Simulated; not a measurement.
# CdO (Monteponite, Fm-3m): the cell at rest

Wanted: the relaxed cell of CdO (Monteponite, Fm-3m).

Program: an electronic-structure code. Level of theory: DFT PBE+D3(BJ), scalar-relativistic, plane waves, PAW. Results are calculated unless marked as measured.

## Step 1: Set-up

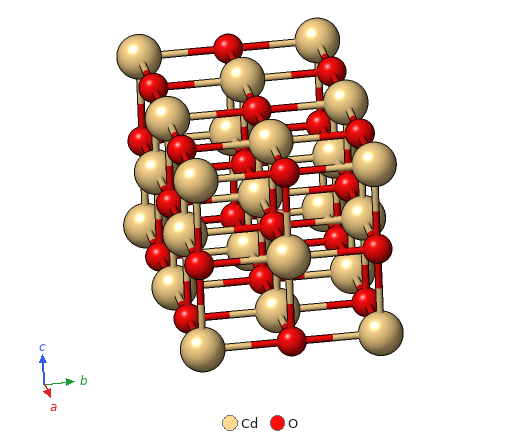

Start, viewed slightly off an axis; cadmium orange, oxygen red. 2×1×1 cells are drawn. This picture shows the conventional cell, with its axes. Some periodic images of atoms are drawn too.

Coordinates:

```cif
data_structure
_symmetry_space_group_name_H-M 'P 1'
_symmetry_Int_Tables_number 1
_cell_length_a 3.3227
_cell_length_b 3.3227
_cell_length_c 3.3227
_cell_angle_alpha 60.000
_cell_angle_beta 60.000
_cell_angle_gamma 60.000
_cell_volume 25.94
loop_
_atom_site_label
_atom_site_type_symbol
_atom_site_fract_x
_atom_site_fract_y
_atom_site_fract_z
_atom_site_occupancy
Cd1 Cd 0.00000 0.00000 0.00000 1
O2 O 0.50000 0.50000 0.50000 1
```

## Step 2: A coarse first look

First a cheap look: the gap decides the mesh and the occupations, the pressure tells how far the cell has to move.

The input, input.yaml:

```yaml
crystal:
  lattice:
    - [0.0, 2.3495, 2.3495]
    - [2.3495, 0.0, 2.3495]
    - [2.3495, 2.3495, 0.0]
  atoms:
    - { symbol: Cd, position: [0.0, 0.0, 0.0] }
    - { symbol: O, position: [0.5, 0.5, 0.5] }
kpoints:
  mp_grid: { grid: [6, 6, 6] }
hamiltonian:
  xc: pbe
  dispersion: d3bj
scf:
  occupations: { method: gaussian, width: 0.1 }
output:
  forces: true
  stress: true
  eigenvalues: true
```

On the command line:

```
$ dft run input.yaml --threads 4 --pin off --max-ram 7168MiB --backend cpu --events-out ev --progress --plain --runs-dir out
```

Numbers of over 12 decimals in the logs are rounded to 6 here.

Output:

```text
Engine: dft, aarch64-unknown-linux-gnu
Pseudopotentials: kind: paw
Pseudopotential: Cd, paw, valence charge 20, recommended cutoff 420 eV (normal), Cd.paw
Pseudopotential: O, paw, valence charge 6, recommended cutoff 420 eV (normal), O.paw
Functional definition: PBE
  parameter kappa = 0.804
  parameter beta = 0.066725
  exchange = pbe_x(kappa = kappa, mu = beta*pi^2/3)
[...]
--- Band table (eV; the first three rows and the last of 16) ---
  k-point 0: bands = [... 9 lower, 6.2974, 11.3299, 11.3299, 11.3299, 12.2857, 27.2130, 29.7342, 29.7342]
  k-point 1: bands = [... 9 lower, 6.2071, 9.8157, 11.6909, 11.6909, 14.2217, 24.7224, 27.8535, 27.8535]
  k-point 2: bands = [... 9 lower, 6.4174, 8.9741, 12.3648, 12.3648, 16.2607, 21.3749, 25.5150, 25.5150]
  k-point 15: bands = [... 9 lower, 6.8967, 9.1741, 10.0954, 10.7398, 18.0457, 21.3220, 22.2212, 24.2223]
[key lines of the parts left out:]
SCF converged after 6 iterations
Free energy (F): -8822.008612 eV
Fermi energy:    12.780326 eV
P = ⅓ Tr σ = 2.5210 GPa (25.210 kbar)
```

The job ended after 0.51 s (4 threads of Arm Neoverse N1, shared host; peak memory 0.27 GiB).

This step gave:

| Quantity | Value |
| --- | --- |
| pressure | 2.521 GPa |
| volume per atom | 12.97 Å³ |
| gap on the k-mesh | 0 eV |

The coarse mesh shows no gap and a pressure of 2.5 GPa.

## Step 3: Bringing the structure to rest

Harmonic phonons are second derivatives at a point where the forces vanish, and they are wanted at zero stress, so atoms and cell are relaxed first.

input.yaml, the sections that differ from step 2:

```yaml
kpoints:
  mp_grid: { grid: [14, 14, 14] }
output:
  forces: true
  stress: true
  eigenvalues: true
  write_density: true
  write_potential: true
  elf: true
  volumetric_format: npy
relax:
  adjacent_minimum: "off"
  f_tol: 0.005
  max_steps: 80
  cell: { stress_tol: 0.05 }
# crystal, hamiltonian, scf: as in step 2
```

Output:

```text
[...]
Crystal: 2 atoms, lattice volume = 25.939 Å³
Basis set: ecut = 420 eV, 531 PW (Γ), exchange–correlation on 48×48×48 points (8 copies of the dense FFT grid, shifted against one another)
Bands: 17, of which v1, the nominal top of the filled ones, is band 13 counted from 1 (12 counted from 0)
Symmetry: 48 space group operations
[...]
k-points: 104 of 2744
[...]
SCF iter   1: F=—  HF=-8822.007103 eV  |F-HF|=—  |Δ(HF+E_count)|=         —  Δρ=1.12e-3  dr2=1.82e-4  ethr=1.77e-3  ⟨swp⟩=4.7  Hψ=7644  notcnv=0
[...]
SCF iter   6: F=-8822.007513 eV  HF=-8822.007513 eV  |F-HF|=0.00e0  |Δ(HF+E_count)|=   1.70e-9  Δρ=3.75e-7  dr2=2.59e-11  ethr=3.57e-12  ⟨swp⟩=3.9  Hψ=7782  notcnv=0
SCF 1 converged in 6 iterations: F = -8822.007513 eV  dr2 = 2.59e-11
[...]
relax step   1: F+E_penalty+E_count = -8822.00751342 eV  Δ(F+E_penalty+E_count) = +0.000e0 eV  max|allowed force component| = 7.297e-30 eV/Å  Δτ_max = 0.0000 Å  P = +2.463 GPa  Ω = 25.939 Å³  (6 SCF iters, dr2 threshold 1.00e-7 eV, accepted)
Crystal: 2 atoms, lattice volume = 26.473 Å³
[...]
iter 1 solved again at ethr=2.19e-6 eV; its pass at ethr=3.10e-3 eV (dr2=5.69e-4 eV) is discarded
[...]
SCF iter   6: F=-8822.009005 eV  HF=-8822.009005 eV  |F-HF|=7.28e-12  |Δ(HF+E_count)|=  3.22e-10  Δρ=2.51e-7  dr2=7.41e-12  ethr=6.26e-12  ⟨swp⟩=4.0  Hψ=8069  notcnv=0
SCF 2 converged in 6 iterations: F = -8822.009005 eV  dr2 = 7.41e-12
relax step   2: F+E_penalty+E_count = -8822.00900543 eV  Δ(F+E_penalty+E_count) = -1.492e-3 eV  max|allowed force component| = 5.259e-30 eV/Å  Δτ_max = 0.0000 Å  P = -0.482 GPa  Ω = 26.473 Å³  energy of the carried Pulay correction = -1.719e-3 eV  (6 SCF iters, dr2 threshold 2.00e-7 eV, accepted)
Crystal: 2 atoms, lattice volume = 26.384 Å³
[...]
SCF iter   6: F=-8822.009427 eV  HF=-8822.009427 eV  |F-HF|=1.82e-12  |Δ(HF+E_count)|=  1.27e-11  Δρ=3.87e-8  dr2=1.58e-13  ethr=1.00e-12  ⟨swp⟩=3.8  Hψ=7021  notcnv=0
SCF 3 converged in 6 iterations: F = -8822.009427 eV  dr2 = 1.58e-13
relax step   3: F+E_penalty+E_count = -8822.00942715 eV  Δ(F+E_penalty+E_count) = -4.217e-4 eV  max|allowed force component| = 4.010e-30 eV/Å  Δτ_max = 0.0000 Å  P = -0.014 GPa  Ω = 26.384 Å³  energy of the carried Pulay correction = -1.436e-3 eV  (6 SCF iters, dr2 threshold 2.00e-7 eV, accepted)
[...]
relax step   4: F+E_penalty+E_count = -8822.01095212 eV  Δ(F+E_penalty+E_count) = -1.525e-3 eV  max|allowed force component| = 4.273e-30 eV/Å  Δτ_max = 0.0000 Å  P = +0.070 GPa  Ω = 26.384 Å³  stress off target by 6.99e-2 GPa  SCF on the basis re-selected at this cell (its energy is not comparable with the rows above)  (6 SCF iters)
[...]
relax step   5: F+E_penalty+E_count = -8822.01091258 eV  Δ(F+E_penalty+E_count) = +3.953e-5 eV  max|allowed force component| = 4.487e-30 eV/Å  Δτ_max = 0.0000 Å  P = +0.001 GPa  Ω = 26.397 Å³  energy of the carried Pulay correction = -4.246e-5 eV  (6 SCF iters, accepted)
[...]
SCF iter   1: F=—  HF=-8822.010912 eV  |F-HF|=—  |Δ(HF+E_count)|=         —  Δρ=7.13e-7  dr2=4.09e-11  ethr=8.11e-9  ⟨swp⟩=3.1  Hψ=12417  notcnv=0
eigensolver tolerance schedule: the retry pair's looser diagonalisation over-reported the residual by 51566.33 of it (diagonalisation noise at 0.16 of the residual, at the tolerance the schedule requests for it); recorded, not acted on — ethr = c·dr2/N_el stays at c = 1.0e-1
[...]
SCF iter   2: F=—  HF=-8822.010913 eV  |F-HF|=—  |Δ(HF+E_count)|=   3.42e-7  Δρ=4.54e-7  dr2=2.43e-11  ethr=1.00e-12  ⟨swp⟩=2.3  Hψ=3252  notcnv=0
[...]
SCF iter   7: F=-8822.010913 eV  HF=-8822.010913 eV  |F-HF|=3.64e-12  |Δ(HF+E_count)|=  3.64e-12  Δρ=5.62e-8  dr2=2.52e-13  ethr=1.00e-12  ⟨swp⟩=2.0  Hψ=5307  notcnv=0
SCF 6 converged in 7 iterations: F = -8822.010913 eV  dr2 = 2.52e-13
relax step   6: F+E_penalty+E_count = -8822.01091258 eV  Δ(F+E_penalty+E_count) = +3.638e-12 eV  max|allowed force component| = 9.992e-30 eV/Å  Δτ_max = 0.0000 Å  P = +0.002 GPa  Ω = 26.397 Å³  stress off target by 2.38e-3 GPa  SCF on the basis re-selected at this cell (its energy is not comparable with the rows above)  (7 SCF iters)
basis re-selected at this cell: Δ(F+E_penalty+E_count) = +3.638e-12 eV, ΔP = +0.001 GPa vs the last step (what re-selecting the basis moved, of the pressure what is left beyond the Pulay correction that the steps carried, after the strain that the cell walked since its last selection, with what the two solves' SCF thresholds leave and, on support functions, any second-order correction that the steps lacked; it is no  [...]
SCF converged after 7 iterations
Free energy (F): -8822.010913 eV
[...]
Internal energy: -8822.010629 eV  (E = F + TS)
E sigma→0 (E₀):  -8822.010771 eV
Entropy (-TS):   -0.000283 eV (-0.142 meV/atom)
Fermi energy:    12.460542 eV
[...]
--- Stress (GPa, compression-positive) ---
        0.002377      -0.000000      -0.000000
       -0.000000       0.002377      -0.000000
       -0.000000      -0.000000       0.002377
  P = ⅓ Tr σ = 0.0024 GPa (0.024 kbar)
--- Band table (eV; the first three rows and the last of 104) ---
  k-point 0: bands = [... 9 lower, 5.9712, 11.0543, 11.0543, 11.0543, 11.9055, 26.8555, 29.2651, 29.2651]
  k-point 1: bands = [... 9 lower, 5.9349, 10.4792, 11.1235, 11.1235, 12.5548, 26.2910, 28.6034, 28.7548]
  k-point 2: bands = [... 9 lower, 5.8814, 9.7443, 11.3128, 11.3128, 13.5181, 24.8469, 27.7329, 27.7329]
  k-point 103: bands = [... 9 lower, 6.5317, 9.2283, 9.6295, 10.5022, 18.1195, 21.0425, 21.4154, 23.1508]
--- Relaxed structure (4 steps of the walk, 4 accepted, 2 SCFs on fresh bases) ---
  F+E_penalty+E_count = -8822.01091258 eV   max|allowed force component| = 9.992e-30 eV/Å   (the final SCF, on the basis selected at the relaxed cell)
  cell:  # Å, volume = 26.3975 Å³
    - [0, 2.363256, 2.363256]
    - [2.363256, 0, 2.363256]
    - [2.363256, 2.363256, 0]
  atoms:
    - { symbol: Cd, position: [0, 0, 0] }
    - { symbol: O, position: [0.5, 0.5, 0.5] }
```

Run time: 8.1 s. Hardware: 4 threads; peak memory 0.35 GiB; 27 s of CPU time.

Step by step:

| step | energy less that of the first step (eV) | largest force component (eV/Å) | pressure (GPa) | volume (Å³) |
| --- | --- | --- | --- | --- |
| 1 | 0.0000 | 0.0000 | 2.46 | 25.94 |
| 2 | -0.0015 | 0.0000 | -0.48 | 26.47 |
| 3 | -0.0019 | 0.0000 | -0.01 | 26.38 |
| 4* | -0.0034 | 0.0000 | 0.07 | 26.38 |
| 5 | -0.0034 | 0.0000 | 0.00 | 26.40 |
| 6* | -0.0034 | 0.0000 | 0.00 | 26.40 |

Relaxation steps marked * repeat the geometry before them on a plane-wave basis chosen anew for their cell, so energy and pressure can jump there.

The run keeps the 48 symmetry operations that it works with, so distortions that break them were not tested.

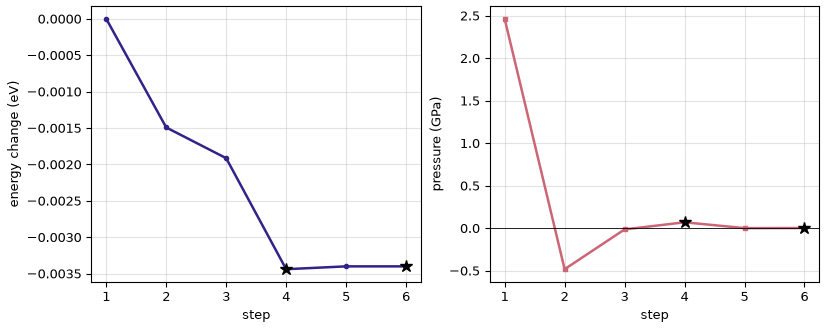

Energy and pressure along the relaxation. Stars mark steps on a basis chosen anew.

```
conventional cell, symmetrised  before  after  change
                         a (Å)   4.699  4.727  +0.6 %
                         b (Å)   4.699  4.727  +0.6 %
                         c (Å)   4.699  4.727  +0.6 %
              volume (Å³/atom)   12.97  13.20  +1.8 %
```

Final coordinates:

```
Cd O
1.0
     0.00000    2.36326    2.36326
     2.36326    0.00000    2.36326
     2.36326    2.36326    0.00000
Cd O
1 1
Direct
  0.00000 0.00000 0.00000
  0.50000 0.50000 0.50000
```

Numbers from this step:

```
pressure        : 0.002377 GPa
volume per atom : 13.20 Å³
```

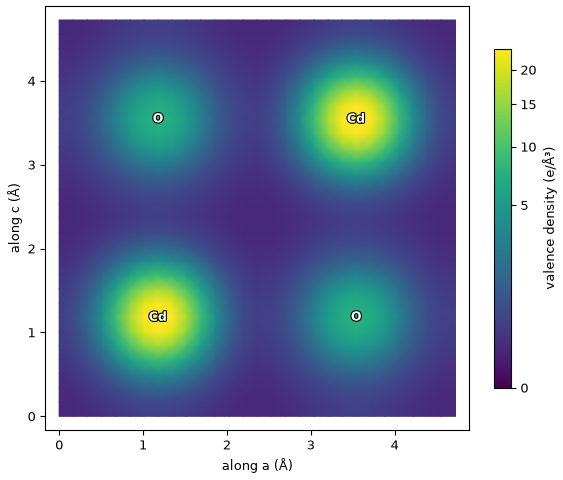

Valence density in the ac plane of the conventional cell at fractional y = 0.000, with atoms of Cd and O within 0.2 Å of it. It is the smooth field of the valence electrons, not physical close to the nuclei. The map starts off the cell's origin, so that atoms lie inside it. The colour scale is stretched toward low values.

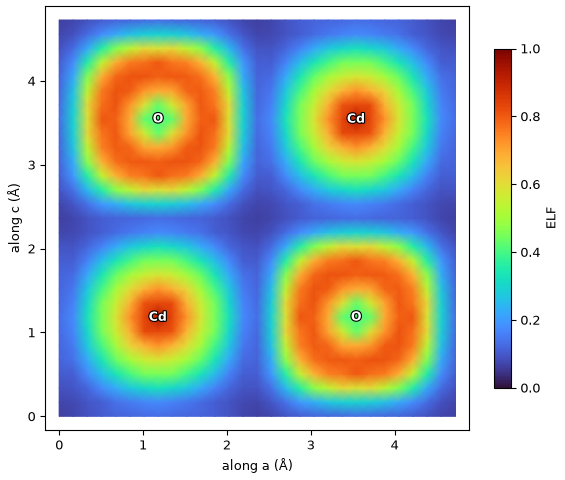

ELF in the ac plane of the conventional cell at fractional y = 0.000, with atoms of Cd and O within 0.2 Å of it. It is the smooth field of the valence electrons, not physical close to the nuclei. The map starts off the cell's origin, so that atoms lie inside it.

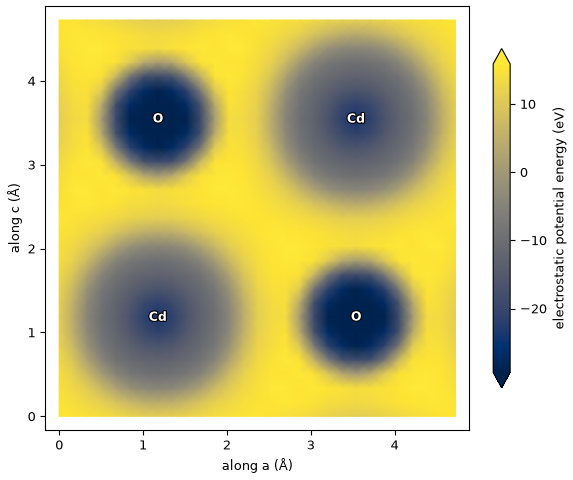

Electrostatic potential energy in the ac plane of the conventional cell at fractional y = 0.000, with atoms of Cd and O within 0.2 Å of it. With pseudopotentials it is smooth inside the atoms' cores, unlike the true potential. The map starts off the cell's origin, so that atoms lie inside it.

In this step the volume went from 12.97 to 13.20 Å³/atom.

## Step 4: Relaxing to small forces for the phonons

Phonons need a cell at rest on their own settings, so the relaxation is repeated with tight tolerances on forces and stress, using the mesh and the filling of the phonon run that follows.

input.yaml, the sections that differ from step 3:

```yaml
crystal:
  lattice:
    - [0.0, 2.3632558382, 2.3632558382]
    - [2.3632558382, 0.0, 2.3632558382]
    - [2.3632558382, 2.3632558382, 0.0]
  atoms:
    - { symbol: Cd, position: [0.0, 0.0, 0.0] }
    - { symbol: O, position: [0.5, 0.5, 0.5] }
kpoints:
  mp_grid: { grid: [16, 16, 16] }
scf:
  occupations: { method: methfessel_paxton, width: 0.15 }
relax:
  adjacent_minimum: "off"
  f_tol: 0.001
  max_steps: 60
  cell: { stress_tol: 0.01 }
# hamiltonian, output: as in step 3
```

Output:

```text
[...]
Crystal: 2 atoms, lattice volume = 26.397 Å³
Basis set: ecut = 420 eV, 531 PW (Γ), exchange–correlation on 48×48×48 points (8 copies of the dense FFT grid, shifted against one another)
Bands: 17, of which v1, the nominal top of the filled ones, is band 13 counted from 1 (12 counted from 0)
[... 1 set-up line as in the run before ...]
[...]
k-points: 145 of 4096
[...]
k-point 144: bands = [... 9 lower, 6.5329, 9.4433, 9.4433, 10.5185, 18.2678, 21.2019, 21.2019, 22.9900]
--- Relaxed structure (2 steps of the walk, 2 accepted, 1 SCFs on fresh bases) ---
[...]
cell:  # Å, volume = 26.3944 Å³
    - [0, 2.363163, 2.363163]
    - [2.363163, 0, 2.363163]
    - [2.363163, 2.363163, 0]
  atoms:
    - { symbol: Cd, position: [0, 0, 0] }
    - { symbol: O, position: [0.500000, 0.500000, 0.500000] }
[key lines of the parts left out:]
SCF converged after 5 iterations
Free energy (F): -8822.010055 eV
Fermi energy:    12.381753 eV
P = ⅓ Tr σ = 0.0030 GPa (0.030 kbar)
```

Elapsed: 5.1 s, on 4 threads; peak memory 0.37 GiB; 17 s of CPU time.

Little changed from the start: no atom moved by 0.005 Å and no cell edge by 0.1 %.

Numbers from this step:

```
pressure : 0.002999 GPa
```

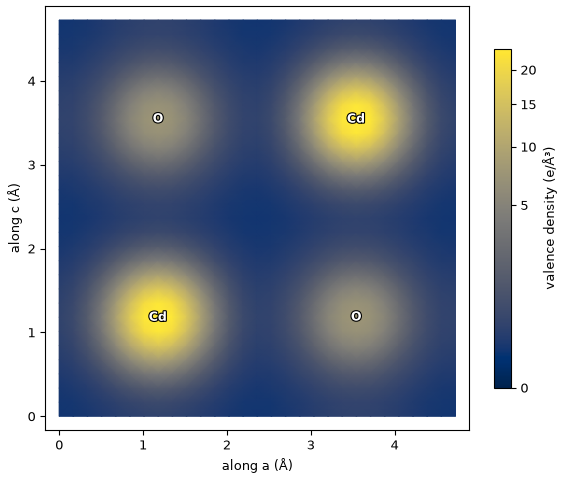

Valence density in the ac plane of the conventional cell at fractional y = 0.000, with atoms of Cd and O within 0.2 Å of it. It is the smooth field of the valence electrons, not physical close to the nuclei. The map starts off the cell's origin, so that atoms lie inside it. The colour scale is stretched toward low values.

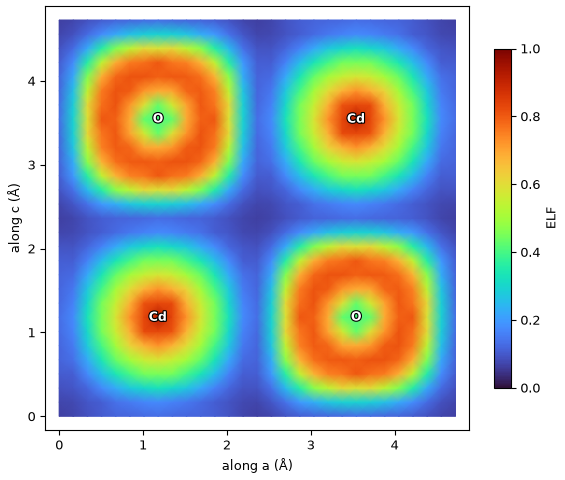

ELF in the ac plane of the conventional cell at fractional y = 0.000, with atoms of Cd and O within 0.2 Å of it. It is the smooth field of the valence electrons, not physical close to the nuclei. The map starts off the cell's origin, so that atoms lie inside it.

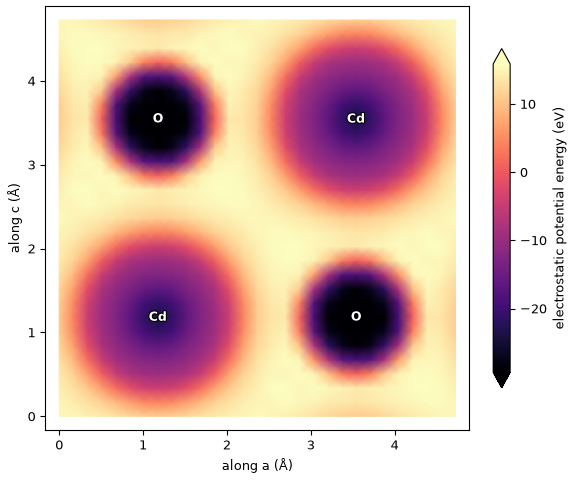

Electrostatic potential energy in the ac plane of the conventional cell at fractional y = 0.000, with atoms of Cd and O within 0.2 Å of it. With pseudopotentials it is smooth inside the atoms' cores, unlike the true potential. The map starts off the cell's origin, so that atoms lie inside it.

The forces vanish by symmetry and the pressure is 0.003 GPa, within the tolerances set. The cell now holds 13.20 Å³/atom.

## Step 5: Summary of results

| Quantity | Value |
| --- | --- |
| space group after relaxation (within 0.01 Å) | Fm-3m |
| lattice constant a | 4.726 Å |
| lattice constant b | 4.726 Å |
| lattice constant c | 4.726 Å |
| volume per atom | 13.2 Å³ |

What this shows: The forces vanish by symmetry and the pressure is 0.003 GPa, within the tolerances set. The cell now holds 13.20 Å³/atom. The relaxation keeps the symmetry of its start, so it says nothing on stability against lower symmetry.

[Logs are printed without paths, hosts, clocks, repeated set-up lines and the standing remarks that a program may print on its own settings, such as how far it seeks lower states.]

[Hosts, paths, dates, database ids (printed as entryN), source tags and the programs' standing remarks are cut or masked in the printed files.]
